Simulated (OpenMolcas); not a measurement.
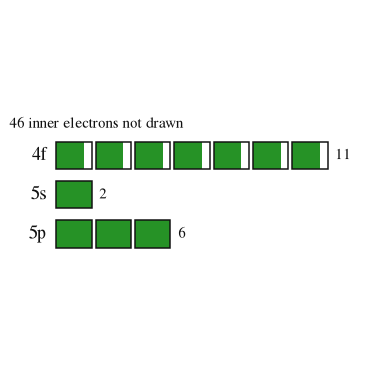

The outer shells of the leading configuration of the lowest level: a box for each of the 2l + 1 orbitals, shaded by the share of the shell that is filled, with the electron count at the right.

**Run report: Er³⁺, multiconfigurational calculation (part 1 of 2)**

System: Er³⁺, among 12 point charges of −1 e at 2.26 Å, cuboctahedron (Oh), whose field is part of the energies.
Method: state-averaged CASSCF, active space 11 electrons in the shell 4f, basis ANO-RCC-VTZP, DKH2 scalar Hamiltonian, spin-orbit coupling by RASSI with atomic mean-field integrals (OpenMolcas).

**The input**
```
&GATEWAY
Coord
1

Er 0.0 0.0 0.0
Basis=ANO-RCC-VTZP
Group=XYZ
NoMove
AngMom=0.0 0.0 0.0
AMFI
XField
6 Angstrom 0
1.598061 1.598061 0.000000 -1.000000
1.598061 -1.598061 0.000000 -1.000000
0.000000 1.598061 1.598061 -1.000000
0.000000 1.598061 -1.598061 -1.000000
1.598061 0.000000 1.598061 -1.000000
1.598061 0.000000 -1.598061 -1.000000
&SEWARD
&RASSCF
FileOrb=start.orb
Symmetry=2
Spin=4
nActEl=11 0 0
Inactive=15 12
Ras2=0 7
CIRoot=35 35 1
SDav=35
CIMx=300
Iter=120 100
PrWF=0.3
OrbListing=Nothing
MaxOrb=0
LevShft=1.5
>>> COPY $Project.JobIph JOB001
&RASSCF
FileOrb=start.orb
Symmetry=2
Spin=2
nActEl=11 0 0
Inactive=15 12
Ras2=0 7
CIRoot=112 112 1
SDav=112
CIMx=300
Iter=120 100
PrWF=0.3
OrbListing=Nothing
MaxOrb=0
CIOnly
>>> COPY $Project.JobIph JOB002
&RASSI
NrOfJobIphs=2 30 56
1 2 3 4 5 6 7 8 9 10 11 12 13 14 15 16 17 18 19 20 21 22 23 24 25 26 27
28 29 30
1 2 3 4 5 6 7 8 9 10 11 12 13 14 15 16 17 18 19 20 21 22 23 24 25 26 27
28 29 30 31 32 33 34 35 36 37 38 39 40 41 42 43 44 45 46 47 48 49 50 51
52 53 54 55 56
IphNames
JOB001
JOB002
EJob
SpinOrbit
DIPRint=1.0
SOCoupling=1000.0
Subsets=2
Property=9
'ANGMOM' 1 'ANGMOM' 2 'ANGMOM' 3 'MLTPL  1' 1 'MLTPL  1' 2 'MLTPL  1' 3
'AMFI' 1 'AMFI' 2 'AMFI' 3
SOProperty=3
'ANGMOM' 1 'ANGMOM' 2 'ANGMOM' 3
```

The file start.orb holds starting orbitals from an earlier step. A driver script formed the levels outside the program, from RASSI's spin-orbit matrix and the active-space energies, averaged over the components of each term or state.

Run as:
```bash
OMP_NUM_THREADS=1 MOLCAS_MEM=2252 MOLCAS_PROJECT=a pymolcas a.inp > a.log  # once for each step of the input, in one work folder
```

**Output (extracts)**
```
--- SEWARD ---
Basis set label: ER.ANO-RCC...8S7P5D3F2G1H.

      Electronic valence basis set:
      ------------------
      Associated Effective Charge  68.000000 au
      Associated Actual Charge     68.000000 au
      Nuclear Model: Point charge

      Shell  nPrim  nBasis  Cartesian Spherical Contaminant
         s      25       8        X
         p      22       7        X
         d      15       5                 X
         f      11       3                 X
         g       4       2                 X
         h       2       1                 X
                  Relativistic Douglas-Kroll-Hess integrals:
                    - DKH order of Hamiltonian: 2
                    - DKH order of Properties : 0
                  Atomic mean-field integrals
--- RASSCF ---
Wave function specifications:
      -----------------------------

      Number of closed shell electrons          54
      Number of electrons in active shells      11
      Max number of holes in RAS1 space          0
      Max nr of electrons in RAS3 space          0
      Number of inactive orbitals               27
      Number of active orbitals                  7
      Number of secondary orbitals              70
      Spin quantum number                      1.5
      State symmetry                             2
Orbital specifications:
      -----------------------

      Symmetry species                           1   2
                                                ag  au
      Frozen orbitals                            0   0
      Inactive orbitals                         15  12
      Active orbitals                            0   7
      RAS1 orbitals                              0   0
      RAS2 orbitals                              0   7
      RAS3 orbitals                              0   0
      Secondary orbitals                        36  34
      Deleted orbitals                           0   0
      Number of basis functions                 51  53
      Number of CSFs                            35
      Number of root(s) required                35
      Iter CI   SX   CI       RASSCF       Energy    max ROT     max BLB   max BLB  Level Ln srch  Step   QN
          iter iter root      energy       change     param      element    value   shift minimum  type update
 Nr of preliminary CI iterations:   1
      Total energies have been shifted. Add               -13000.00 au
        1   1   11    0   -81.14261503    0.00E+00  -5.60E-02   18  34 2  3.67E-01*  0.94   0.00    SX    NO
        2   1   12    0   -81.24266283   -1.00E-01* -3.37E-02   16  32 2 -2.39E-01*  0.86   0.00    SX    NO
        3   1   12    0   -81.26658722   -2.39E-02* -3.00E-02   18  34 2  2.04E-01*  0.81   0.00    SX    NO
        4   1   12    0   -81.27959820   -1.30E-02* -2.51E-02   16  32 2 -1.65E-01*  0.82   0.00    SX    NO
        5   1   11    0   -81.28716244   -7.56E-03* -1.08E-02   18  34 2  1.42E-01*  0.78   0.54    LS   YES
        6   1   10    0   -81.30616799   -1.90E-02*  1.18E-03   18  34 2  9.52E-03*  0.70   1.07    QN   YES
        7   1    9    0   -81.30629349   -1.26E-04* -4.23E-04   11  27 2 -2.19E-03*  0.69   1.07    QN   YES
        8   1    9    0   -81.30629999   -6.50E-06* -1.64E-04   12  28 2 -6.06E-04*  0.69   1.36    QN   YES
        9   1    8    0   -81.30630063   -6.38E-07*  1.66E-05   12  25 2 -7.62E-05   0.69   1.04    QN   YES
       10   1    7    0   -81.30630064   -1.06E-08* -1.37E-05   11  24 2 -3.27E-05   0.69   1.59    QN   YES
       11   1    6    0   -81.30630064   -2.56E-09   4.38E-06   11  21 2 -5.52E-06   0.69   1.12    QN   YES
      Convergence after 11 iterations
       12   1    6    0   -81.30630064   -2.51E-10   4.38E-06   11  24 2  3.51E-06   0.69   1.12    QN   YES
      Natural orbitals and occupation numbers for root  1
      sym 2:   2.000000   1.838211   1.161789   1.838211   1.161789   1.161789   1.838211
      Natural orbitals and occupation numbers for root  2
      sym 2:   1.474810   1.828883   1.540604   1.960536   1.630405   1.189460   1.375301
      Natural orbitals and occupation numbers for root  3
      sym 2:   1.957246   1.858844   1.158453   1.585655   1.353789   1.429902   1.656111
::    RASSCF root number  1 Total energy: -13081.39035316
::    RASSCF root number  2 Total energy: -13081.39005282
::    RASSCF root number  3 Total energy: -13081.39005282
::    RASSCF root number  4 Total energy: -13081.39005282
::    RASSCF root number  5 Total energy: -13081.38974678
::    RASSCF root number  6 Total energy: -13081.38974678
::    RASSCF root number  7 Total energy: -13081.38953295
::    RASSCF root number  8 Total energy: -13081.38953295
::    RASSCF root number  9 Total energy: -13081.38953295
::    RASSCF root number 10 Total energy: -13081.38950497
::    RASSCF root number 11 Total energy: -13081.38926785
::    RASSCF root number 12 Total energy: -13081.38926785
::    RASSCF root number 13 Total energy: -13081.38926785
::    RASSCF root number 14 Total energy: -13081.30655758
::    RASSCF root number 15 Total energy: -13081.30655758
::    RASSCF root number 16 Total energy: -13081.30655758
::    RASSCF root number 17 Total energy: -13081.30630585
::    RASSCF root number 18 Total energy: -13081.30611919
::    RASSCF root number 19 Total energy: -13081.30611919
::    RASSCF root number 20 Total energy: -13081.30611919
::    RASSCF root number 21 Total energy: -13081.30607335
::    RASSCF root number 22 Total energy: -13081.25900355
::    RASSCF root number 23 Total energy: -13081.25900355
::    RASSCF root number 24 Total energy: -13081.25900355
::    RASSCF root number 25 Total energy: -13081.25881824
::    RASSCF root number 26 Total energy: -13081.25881824
::    RASSCF root number 27 Total energy: -13081.25843778
::    RASSCF root number 28 Total energy: -13081.25843778
::    RASSCF root number 29 Total energy: -13081.25843777
::    RASSCF root number 30 Total energy: -13081.25789856
--- RASSCF ---
Wave function specifications:
      -----------------------------

      Number of closed shell electrons          54
      Number of electrons in active shells      11
      Max number of holes in RAS1 space          0
      Max nr of electrons in RAS3 space          0
      Number of inactive orbitals               27
      Number of active orbitals                  7
      Number of secondary orbitals              70
      Spin quantum number                      0.5
      State symmetry                             2
Orbital specifications:
      -----------------------

      Symmetry species                           1   2
                                                ag  au
      Frozen orbitals                            0   0
      Inactive orbitals                         15  12
      Active orbitals                            0   7
      RAS1 orbitals                              0   0
      RAS2 orbitals                              0   7
      RAS3 orbitals                              0   0
      Secondary orbitals                        36  34
      Deleted orbitals                           0   0
      Number of basis functions                 51  53
      Number of CSFs                           112
      Number of root(s) required               112
      Iter CI   SX   CI       RASSCF       Energy    max ROT     max BLB   max BLB  Level Ln srch  Step   QN
          iter iter root      energy       change     param      element    value   shift minimum  type update
 Nr of preliminary CI iterations:   1
        1   1    0    0-13081.18027496    0.00E+00   0.00E+00   19  35 2 -1.11E-02*  0.00   0.00    SX    NO
      Natural orbitals and occupation numbers for root  1
      sym 2:   1.602730   1.590197   1.566935   1.594765   1.534088   1.570706   1.540578
      Natural orbitals and occupation numbers for root  2
      sym 2:   1.595688   1.604697   1.537266   1.542509   1.570612   1.560178   1.589051
      Natural orbitals and occupation numbers for root  3
      sym 2:   1.536183   1.604656   1.596157   1.561924   1.587112   1.541877   1.572090
::    RASSCF root number  1 Total energy: -13081.30769871
::    RASSCF root number  2 Total energy: -13081.30769871
::    RASSCF root number  3 Total energy: -13081.30769871
::    RASSCF root number  4 Total energy: -13081.30768173
::    RASSCF root number  5 Total energy: -13081.30768173
::    RASSCF root number  6 Total energy: -13081.30768173
::    RASSCF root number  7 Total energy: -13081.30766680
::    RASSCF root number  8 Total energy: -13081.30766680
::    RASSCF root number  9 Total energy: -13081.30759512
::    RASSCF root number 10 Total energy: -13081.30759512
::    RASSCF root number 11 Total energy: -13081.30759512
::    RASSCF root number 12 Total energy: -13081.28056854
::    RASSCF root number 13 Total energy: -13081.28056854
::    RASSCF root number 14 Total energy: -13081.28056854
::    RASSCF root number 15 Total energy: -13081.28045036
::    RASSCF root number 16 Total energy: -13081.28045036
::    RASSCF root number 17 Total energy: -13081.28041659
::    RASSCF root number 18 Total energy: -13081.28041659
::    RASSCF root number 19 Total energy: -13081.28041659
::    RASSCF root number 20 Total energy: -13081.28038651
::    RASSCF root number 21 Total energy: -13081.26616528
::    RASSCF root number 22 Total energy: -13081.26616528
::    RASSCF root number 23 Total energy: -13081.26616528
::    RASSCF root number 24 Total energy: -13081.26614309
::    RASSCF root number 25 Total energy: -13081.26614309
::    RASSCF root number 26 Total energy: -13081.26614309
::    RASSCF root number 27 Total energy: -13081.26586531
::    RASSCF root number 28 Total energy: -13081.26579261
::    RASSCF root number 29 Total energy: -13081.26579261
::    RASSCF root number 30 Total energy: -13081.26579261
```

(Continued in part 2.) Outcome of the run: converged.

Cost: the OpenMolcas run behind this took 71 s (wall time) on one thread of Arm Neoverse V1. The host was shared with other jobs, which can slow a run.
